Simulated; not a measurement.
# MgSe (Fm-3m): from the cell to its phonons, part 2 of 3

Aim: the vibrations of MgSe (Fm-3m), their spectra, and whether the structure is stable.

DFT PBE, scalar-relativistic, plane waves, PAW.

So far. Step 4 (A first phonon run): The highest optical mode at Γ without the field comes at 172.3 cm⁻¹, but the log warns of the mesh: “the force constants stand on the 8×8×8 k-mesh, whose period is 12.65 times the interband length at k = (0.0000, 0.0000, 0.0000), direct gap 2.402 eV, under 14: take them and everything formed from them as unconverged”. The relaxed cell has a = 5.508 Å (conventional setting).

The database entry behind the starting cell differs from later determinations by our own check (0.1 to 0.3 % short, probably kX units), so it need not match the best structure at ambient conditions.

## 6. Zone-centre response

The zone centre comes first: it holds the modes that light can see, as far as symmetry allows. The response to a homogeneous field gives the Born charges and the dielectric tensor.

File input.yaml:

```yaml
crystal:
  lattice:
    - [0.0, 2.754070968, 2.754070968]
    - [2.754070968, 0.0, 2.754070968]
    - [2.754070968, 2.754070968, 0.0]
  atoms:
    - { symbol: Mg, position: [0.0, 0.0, 0.0] }
    - { symbol: Se, position: [0.5, 0.5, 0.5] }
kpoints:
  mp_grid: { grid: [12, 12, 12] }
hamiltonian:
  xc: pbe
scf:
  occupations: { method: fixed }
output:
  eigenvalues: true
phonons:
  method: dfpt
  dielectric: true
  rigid_motions: translations
```

Started as:

```bash
dft run input.yaml --threads 4 --pin off --max-ram 7168MiB --backend cpu --events-out ev --progress --plain --runs-dir out
```

Numbers of over 12 decimals in the logs are rounded to 6 here.

Output:

```text
[...]
Crystal: 2 atoms, lattice volume = 41.779 Å³
Basis set: ecut = 420 eV, 869 PW (Γ), exchange–correlation on 54×54×54 points (8 copies of the dense FFT grid, shifted against one another)
Bands: 17, of which v1, the nominal top of the filled ones, is band 13 counted from 1 (12 counted from 0)
Symmetry: 48 space group operations
k-points: 163 of 1728 (irreducible under 8 space group operations, time reversal used)
[...]
SCF iter   1: F=—  HF=-7395.364642 eV  |F-HF|=—  |Δ(HF+E_count)|=         —  Δρ=7.61e-4  dr2=3.12e-4  ethr=1.77e-3  ⟨swp⟩=4.8  Hψ=11716  notcnv=0  defer=283
[...]
SCF iter   7: F=-7395.363844 eV  HF=-7395.363844 eV  |F-HF|=1.73e-11  |Δ(HF+E_count)|=  7.63e-10  Δρ=2.20e-7  dr2=2.80e-11  ethr=1.00e-12  ⟨swp⟩=5.3  Hψ=15944  notcnv=0
SCF 1 converged in 7 iterations: F = -7395.363844 eV  dr2 = 2.80e-11
[...]
NSCF: frozen V_eff on 1 k-points
[...]
Bands: 14, of which v1, the nominal top of the filled ones, is band 13 counted from 1 (12 counted from 0)
k-points: 182 of 1728 (irreducible under 12 space group operations)
[...]
Eigensolver: Dense (182 Hₖ)
SCF iter   1: F=—  HF=-7395.361694 eV  |F-HF|=—  |Δ(HF+E_count)|=         —  Δρ=6.23e-5  dr2=4.07e-7  ethr=1.00e-1
[...]
SCF iter   3: F=-7395.361696 eV  HF=-7395.361696 eV  |F-HF|=4.48e-8  |Δ(HF+E_count)|=   4.89e-7  Δρ=1.04e-5  dr2=1.79e-8  ethr=5.27e-10
SCF 1 converged in 3 iterations: F = -7395.361696 eV  dr2 = 1.79e-8
[...]
SCF converged after 7 iterations
Free energy (F): -7395.363844 eV
[...]
Internal energy: -7395.363844 eV  (E = F + TS)
E sigma→0 (E₀):  -7395.363844 eV
Fermi energy:    7.365732 eV
[...]
--- Band table (eV; the first three rows and the last of 163) ---
  k-point 0: bands = [... 9 lower, -5.4102, 7.3657, 7.3657, 7.3657, 9.7679, 14.7989, 14.7989, 14.7989]
  k-point 1: bands = [... 9 lower, -5.3534, 6.7292, 7.3218, 7.3218, 10.3192, 14.5832, 14.9249, 14.9249]
  k-point 2: bands = [... 9 lower, -5.1908, 5.5800, 7.2082, 7.2082, 11.0945, 14.4621, 14.9421, 14.9421]
  k-point 162: bands = [... 9 lower, -4.0321, 4.1927, 4.1927, 4.9105, 11.7999, 14.2535, 14.8950, 14.8950]
[...]
ASR residual: 2.081e-4 → 0.000e0 eV/Å²; symmetrization residual: 1.781e-6 eV/Å²
  ASR residual per site (eV/Å²): 1.07e-5 2.08e-4
  Γ frequencies (cm⁻¹): 0.00 0.00 0.00 172.37 172.37 172.37
  ε∞ (high-frequency dielectric tensor):
        6.617596    -0.000000    -0.000000
       -0.000000     6.617596    -0.000000
       -0.000000    -0.000000     6.617596
  ε⁰ (static dielectric tensor: ions relaxed, cell fixed):
       19.763764     0.000000     0.000000
        0.000000    19.763764    -0.000000
        0.000000    -0.000000    19.763764
  ε⁰ − ε∞ (ionic part):
       13.146168     0.000000     0.000000
        0.000000    13.146168    -0.000000
        0.000000    -0.000000    13.146168
[...]
Born effective charges Z* (e; rows j = field, columns β = displacement):
    site 0:
         2.48257    0.00000    0.00000
         0.00000    2.48257    0.00000
         0.00000    0.00000    2.48257
    site 1:
        -2.48257   -0.00000   -0.00000
        -0.00000   -2.48257   -0.00000
        -0.00000   -0.00000   -2.48257
  Z* charge neutrality: 1.134e-4 e pre-enforcement
[...]
optical modes at Γ without the LO–TO term, one row a degenerate level:
      ω (cm⁻¹)  modes    IR ((D/Å)²/amu)
        172.37      3            22.9521
  optical modes at Γ + LO–TO along q̂ = [1.0000, 0.0000, 0.0000]:
      ω (cm⁻¹)  modes    IR ((D/Å)²/amu)
        172.37      2            15.3014
        297.88      1             7.6507
  optical modes at Γ + LO–TO along q̂ = [0.0000, 1.0000, 0.0000]:
      ω (cm⁻¹)  modes    IR ((D/Å)²/amu)
        172.37      2            15.3014
        297.88      1             7.6507
  optical modes at Γ + LO–TO along q̂ = [0.0000, 0.0000, 1.0000]:
      ω (cm⁻¹)  modes    IR ((D/Å)²/amu)
        172.37      2            15.3014
        297.88      1             7.6507
```

Elapsed: 29 s, on 4 threads of Arm Neoverse V2, shared host; peak memory 0.84 GiB.

The column dr2 measures how far the density is from self-consistency, as an energy; F and HF (Harris–Foulkes) agree once it is small.

Numbers from this step:

```
sum-rule residual before enforcement                    : 2.08e-4 eV/Å²
miss of the charge sum rule                             : 1.13e-4 e
estimated error of the dielectric tensor                : 0.01757
estimated error of the Born charges                     : 0.01672 e
highest optical mode at the zone centre (no LO-TO term) : 172.4 cm⁻¹
lowest optical zone-centre mode                         : 172.4 cm⁻¹
mean high-frequency dielectric constant                 : 6.618
largest Born charge (third of the trace)                : 2.483 e
mean static dielectric constant                         : 19.76
```

Without the LO-TO term. Patterns of degenerate modes are one choice out of their space. Modes at Γ, with each element's share of the kinetic energy:

```csv
mode,frequency (cm⁻¹),symmetry,Mg %,Se %
1,0.0,acoustic,24,76
2,0.0,acoustic,24,76
3,0.0,acoustic,24,76
4,172.4,T1u,76,24
5,172.4,T1u,76,24
6,172.4,T1u,76,24
```

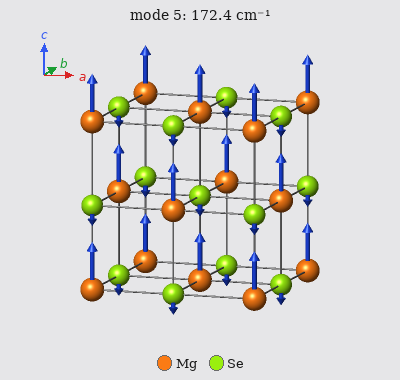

Displacement patterns of mode 5 at Γ; arrows are exaggerated. Some periodic images of atoms are drawn too.

Optical modes at the zone centre, without and with the macroscopic field of the longitudinal modes; each column is sorted by frequency, so a row need not hold one and the same mode. Modes with and without the field, by row:

```csv
rank among optical modes,no field (cm⁻¹),"q along (1, 0, 0) (cm⁻¹)"
1,172.4,172.4
2,172.4,172.4
3,172.4,297.9
```

Born charge (rows field, columns displacement) (e), principal values of the symmetric part by kind of site:

```csv
atom,atoms with these values,low,middle,high,mean
Mg1,1,2.48,2.48,2.48,2.48
Se2,1,-2.48,-2.48,-2.48,-2.48
```

In full for Mg1:

```
2.48 0.00 0.00
0.00 2.48 0.00
0.00 0.00 2.48
```

High-frequency dielectric tensor:

```
6.62 0.00 0.00
0.00 6.62 0.00
0.00 0.00 6.62
```

Static dielectric tensor (ions relaxed, fixed cell):

```
19.76  0.00  0.00
 0.00 19.76  0.00
 0.00  0.00 19.76
```

Transverse modes. Lines of the infrared spectrum (strongest = 100):

```csv
position (cm⁻¹),label,relative intensity
172,T1u,100
```

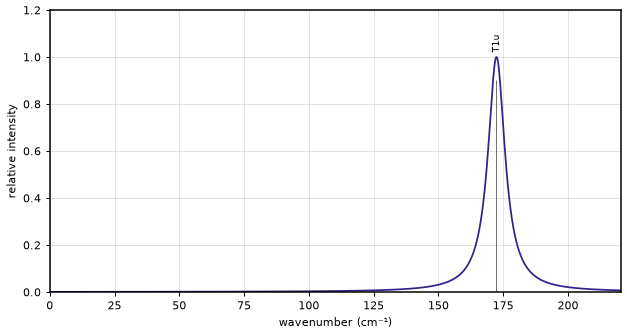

The infrared spectrum, broadened with Lorentzians of width 8 cm⁻¹; bars mark the lines.

Before it was imposed, the acoustic sum rule was missed by 2.1e-4 eV/Å² and the charge sum rule by 1.1e-4 e. Small misses are needed for a sound result but don't prove that mesh and cutoff are converged. Against the first mesh the highest mode moved by +0.1 cm⁻¹. The lowest optical mode is real, 172 cm⁻¹.

## 7. Phonons on a q mesh

Stability and thermal properties need the whole zone. Linear response on a 4×4×4 q mesh gives force constants as far as a supercell of that size would, and the tensors from the zone-centre run are typed in so that the long-range dipole term is interpolated apart.

input.yaml, the sections that differ from step 6:

```yaml
phonons:
  method: dfpt
  qmesh: [4, 4, 4]
  temperatures: { t_max: 1000, t_step: 50 }
  qpath:
    path:
      - [[0.0, 0.0, 0.0], [0.5, 0.0, 0.5], [0.625, 0.25, 0.625]]
      - [[0.375, 0.375, 0.75], [0.0, 0.0, 0.0], [0.5, 0.5, 0.5], [0.5, 0.25, 0.75], [0.5, 0.0, 0.5]]
    npoints: 10
  non_analytic_term:
    high_frequency_dielectric_tensor: [[6.6176, 0.0, 0.0], [0.0, 6.6176, 0.0], [0.0, 0.0, 6.6176]]
    born_effective_charges:
      - { species: Mg, tensor: [[2.4826, 0.0, 0.0], [0.0, 2.4826, 0.0], [0.0, 0.0, 2.4826]] }
      - { species: Se, tensor: [[-2.4826, 0.0, 0.0], [0.0, -2.4826, 0.0], [0.0, 0.0, -2.4826]] }
    source: "zone-centre run at this cell"
# crystal, kpoints, hamiltonian, scf, output: as in step 6
```

Output:

```text
[...]
Crystal: 2 atoms, lattice volume = 41.779 Å³
Basis set: ecut = 420 eV, 869 PW (Γ), exchange–correlation on 54×54×54 points (8 copies of the dense FFT grid, shifted against one another)
Bands: 17, of which v1, the nominal top of the filled ones, is band 13 counted from 1 (12 counted from 0)
Symmetry: 48 space group operations
k-points: 72 of 1728
[...]
SCF iter   1: F=—  HF=-7395.364627 eV  |F-HF|=—  |Δ(HF+E_count)|=         —  Δρ=7.75e-4  dr2=3.29e-4  ethr=1.77e-3  ⟨swp⟩=4.7  Hψ=5165  notcnv=0  defer=120
[...]
SCF iter   8: F=-7395.363844 eV  HF=-7395.363844 eV  |F-HF|=0.00e0  |Δ(HF+E_count)|=  5.37e-11  Δρ=1.60e-8  dr2=9.14e-14  ethr=1.00e-12  ⟨swp⟩=5.2  Hψ=6751  notcnv=0
SCF 1 converged in 8 iterations: F = -7395.363844 eV  dr2 = 9.14e-14
[...]
DFPT response loops at q = (0, 0, 0) (fractional): preconditioner auto → none (the input reference at scf.mixing.eps_inf says where Resta's filter doesn't serve); β = 0.50; Broyden in place of MSR1
[...]
SCF converged after 8 iterations
Free energy (F): -7395.363844 eV
[...]
Internal energy: -7395.363844 eV  (E = F + TS)
E sigma→0 (E₀):  -7395.363844 eV
Fermi energy:    7.365737 eV
[...]
--- Band table (eV; the first three rows and the last of 72) ---
  k-point 0: bands = [... 9 lower, -5.4102, 7.3657, 7.3657, 7.3657, 9.7679, 14.7989, 14.7989, 14.7989]
  k-point 1: bands = [... 9 lower, -5.3534, 6.7292, 7.3218, 7.3218, 10.3192, 14.5832, 14.9249, 14.9249]
  k-point 2: bands = [... 9 lower, -5.1908, 5.5800, 7.2082, 7.2082, 11.0945, 14.4621, 14.9421, 14.9421]
  k-point 71: bands = [... 9 lower, -4.0321, 4.1927, 4.1927, 4.9105, 11.7999, 14.2535, 14.8950, 14.8950]
--- Phonons (Γ-DFPT): 2 representative perturbations + reference (Σ response iterations 6) ---
  ASR residual: 1.079e-5 → 0.000e0 eV/Å²; symmetrization residual: 2.592e-6 eV/Å²
  ASR residual per site (eV/Å²): 1.08e-5 2.57e-6
  Γ frequencies (cm⁻¹): 0.00 0.00 0.00 172.37 172.37 172.37
--- Phonons (arbitrary-q DFPT): 8 irreducible q on the 4×4×4 mesh ---
  q = [0.0000, 0.0000, 0.0000] (star 1, of the zone-centre solve; hermiticity 2.55e-6, symmetrization 1.10e-11): -0.00 -0.00 0.00 172.37 172.37 172.37
  q = [0.0000, 0.0000, 0.2500] (star 8, 2 solved perturbations on 936 of 1728 k-point pairs; hermiticity 5.09e-7, symmetrization 2.11e-12): 70.96 70.96 122.94 173.25 173.25 308.94
[...]
q = [0.0000, 0.2500, 0.2500] (star 6, 4 solved perturbations in 1608 linear systems a pass and spin channel, the states on 510 of 1728 k-point pairs; hermiticity 3.61e-7, symmetrization 5.45e-13): 69.73 69.73 138.03 180.06 180.06 235.16
[...]
sum rule: each row above includes the acoustic sum rule's correction from the zone centre's row sums; it moved no ω² by more than (0.35 cm⁻¹)²
  mesh force constants: q→R imaginary residual 3.41e-18; ASR residual 1.079e-5 → 0.000e0 eV/Å²; symmetrization residual 5.329e-15 eV/Å²
  interpolated dispersion: 63 rows × 6 modes
  density of states and harmonic sums: on the 20×20×20 q-mesh, interpolated from the force constants of a 4×4×4 supercell (with the dipole–dipole term of supplied tensors)
  largest difference from the sums on the solved wave vectors: F 1.06e-2 eV, S 1.47e-5 and C_V 3.99e-6 eV/K
  zero-point energy: 0.058612 eV/cell   skipped modes (ω ≤ 0): 3   left out of the sums: 6.25e-5 of the cell's modes: C_V's classical limit lies that fraction below 3 k_B per atom; for a crystal, a wire or a layer, F and S can be off by more, and a phonons.interpolated_qmesh denser along its periods is the remedy for the sampling
```

Wall time 3.5 min (4 threads); peak memory 2.7 GiB; 14 min of CPU time.

This step gave:

| Item | Value |
| --- | --- |
| sum-rule residual before enforcement | 1.08e-5 eV/Å² |
| lowest frequency on the path | 0 cm⁻¹ |
| highest frequency on the path or at a solved wavevector | 320.2 cm⁻¹ |
| mean frequency | 157.6 cm⁻¹ |
| Debye temperature (second moment) | 312 K |
| logarithmic mean frequency | 146.3 cm⁻¹ |
| lowest mode on the q mesh (acoustic modes at Γ apart) | 69.73 cm⁻¹ |
| zero-point energy per atom | 29.31 meV |
| heat capacity at 300 K | 23.65 J/(mol atoms K) |
| vibrational entropy at 300 K | 34.44 J/(mol atoms K) |

Frequencies (cm⁻¹) solved at each irreducible wavevector; negative means imaginary. Frequencies by wavevector, by row:

```csv
q in reciprocal lattice units,star,mode 1,mode 2,mode 3,mode 4,mode 5,mode 6
0 0 0,1,0,0,0,172.4,172.4,172.4
0 0 0.25,8,71,71,122.9,173.2,173.2,308.9
0 0 -0.5,4,93.7,93.7,168.5,177.5,177.5,320.2
0 0.25 0.25,6,69.7,69.7,138,180.1,180.1,235.2
0 0.25 -0.5,24,94.4,126.5,130.7,177.8,196.2,234.7
0 0.25 -0.25,12,96.6,102.6,154.1,172.2,188.8,263.6
0 -0.5 -0.5,3,77.7,77.7,116.1,186.7,186.7,206.2
0.25 -0.5 -0.25,6,109.7,109.7,133.3,196.8,196.8,202.8
```

Interpolated from a 4×4×4 q mesh, with the LO-TO term (at Γ the limit along the path; where Γ stands inside the path, tables give the limit on arrival). Phonon branches along the path, in cm⁻¹:

```csv
point,branch 1,branch 2,branch 3,branch 4,branch 5,branch 6
Γ,0,0,0,172,172,298
X,78,78,116,187,187,206
U,97,117,135,182,199,214
jump to K,97,117,135,182,199,214
Γ,0,0,0,172,172,298
L,94,94,168,178,178,320
W,110,110,133,197,197,203
X,78,78,116,187,187,206
```

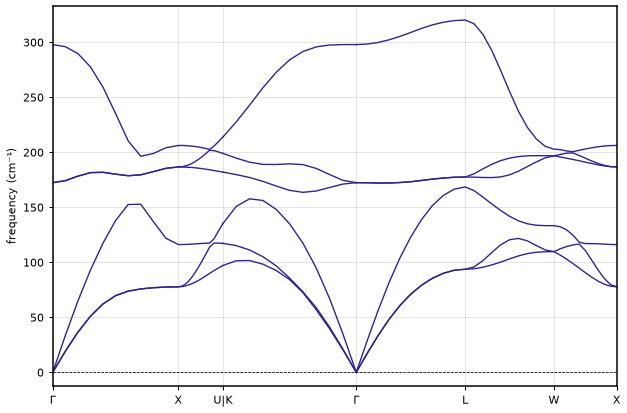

Phonon branches along the path.

The phonon density of states has structure finer than the step of the table below, so its rows give means over 25 cm⁻¹, whole bins alone (the curve runs from 2.5 to 322 cm⁻¹). Peaks (cm⁻¹: height): 97.5: 0.0577, 117.5: 0.0452, 137.5: 0.0391, 177.5: 0.0929.

Tetrahedra on a 20×20×20 mesh, mean over bins of 5 cm-1. Interpolated from a 4×4×4 q mesh. The phonon density of states by wavenumber; means over each step:

```csv
wavenumber (cm⁻¹),phonon density of states (1/cm⁻¹/cell)
25,6.7e-4
50,0.00364
75,0.0193
100,0.0451
125,0.0303
150,0.0207
175,0.0527
200,0.0349
225,0.00851
250,0.00772
275,0.00817
300,0.00761
```

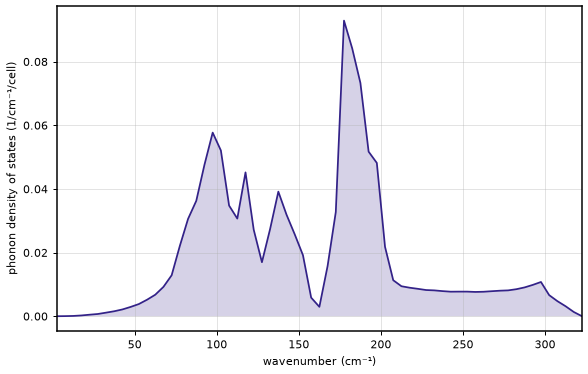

Phonon density of states against wavenumber.

The partial phonon density of states has structure finer than the step of the table below, so its rows give means over 20 cm⁻¹, whole bins alone (the curve runs from -10 to 340 cm⁻¹). Peaks (cm⁻¹: height): Mg 179.1: 0.0744; Se 97.7: 0.0492, 117.5: 0.0317, 137.3: 0.0284, 185.7: 0.0197.

Phonopy on the run's constants, 17x17x17 mesh, Gaussian sigma 2.5 cm-1. Interpolated from a 4×4×4 q mesh. The partial phonon density of states by wavenumber; means over each step; values in 1/cm⁻¹/cell:

```csv
wavenumber (cm⁻¹),Mg,Se
0,6.6e-6,2.4e-5
20,8.3e-5,2.7e-4
40,4.3e-4,0.00162
60,0.00122,0.00511
80,0.00510,0.0207
100,0.00645,0.0405
120,0.00621,0.0248
140,0.00582,0.0241
160,0.00580,0.00672
180,0.0552,0.0135
200,0.0244,0.0102
220,0.00818,4.5e-4
240,0.00753,2.6e-4
260,0.00733,3.3e-4
280,0.00765,5.8e-4
300,0.00716,7.5e-4
320,0.00145,4.0e-5
```

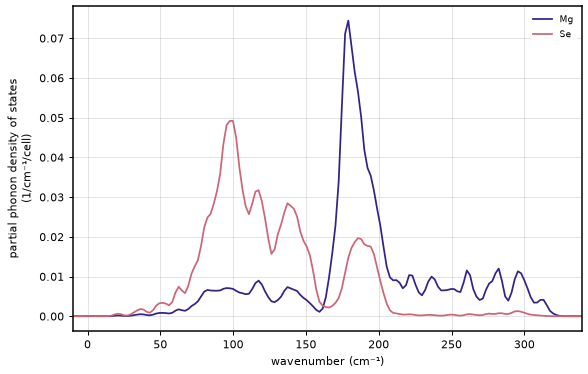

Partial phonon density of states, plotted against wavenumber.

Second derivatives of the energy by pair, one row for each kind of neighbour of each atom listed. Each entry sums the pair over the periodic images of the supercell that the q mesh stands for, and in a polar crystal it holds the long-range dipole part too. Force constants by pair, by row:

```csv
atom,neighbour,distance (Å),third of the trace (eV/Å²),along the pair's line (eV/Å²)
Mg1,itself,0,3.505,–
Mg1,Se,2.754,-0.4846,-1.04
Mg1,Mg,3.895,0.0438,-0.4647
Mg1,Se,4.77,-0.0224,0.1574
Mg1,Mg,5.508,-0.2068,-0.497
Mg1,Se,6.158,0.0243,0.1545
Mg1,Mg,6.746,-0.0082,-0.0882
Se2,itself,0,4.951,–
Se2,Mg,2.754,-0.4846,-1.04
Se2,Se,3.895,-0.1692,-0.8451
Se2,Mg,4.77,-0.0224,0.1574
Se2,Se,5.508,0.0087,-0.0782
Se2,Mg,6.158,0.0243,0.1545
Se2,Se,6.746,-0.0122,-0.0714
```

Harmonic thermodynamic functions per atom, from the density of states. Interpolated from a 4×4×4 q mesh. Thermodynamic functions, by row:

```csv
T (K),F_vib (meV/atom),S (J/mol-atom/K),C_V (J/mol-atom/K)
0,29.31,0,0
50,28.88,3.103,7.364
100,25.15,11.41,16.5
200,5.75,25.11,22.2
300,-25.38,34.44,23.65
400,-64.8,41.33,24.2
500,-110.5,46.76,24.46
600,-161.4,51.23,24.61
700,-216.5,55.03,24.7
800,-275.3,58.34,24.75
900,-337.3,61.25,24.79
1000,-402.2,63.87,24.82
```

Harmonic mean-square displacement, third of the trace. Interpolated from a 4×4×4 q mesh. Mean square displacements, by row:

```csv
T (K),Mg1 U_eq (Å²),Se2 U_eq (Å²)
0,0.00404,0.00193
100,0.00538,0.00328
300,0.01224,0.00855
600,0.02366,0.01686
```

Symmetry leaves 8 wavevectors to solve. The lowest mode among them, the acoustic zeros apart, lies at q = (0, 0.25, 0.25) and is real, 69.7 cm⁻¹.

[end of part 2 of 3]

[Logs are printed without paths, hosts, clocks, repeated set-up lines and the standing remarks that a program may print on its own settings, such as how far it seeks lower states.]

[Hosts, paths, dates, database ids (printed as entryN), source tags and the programs' standing remarks are cut or masked in the printed files.]
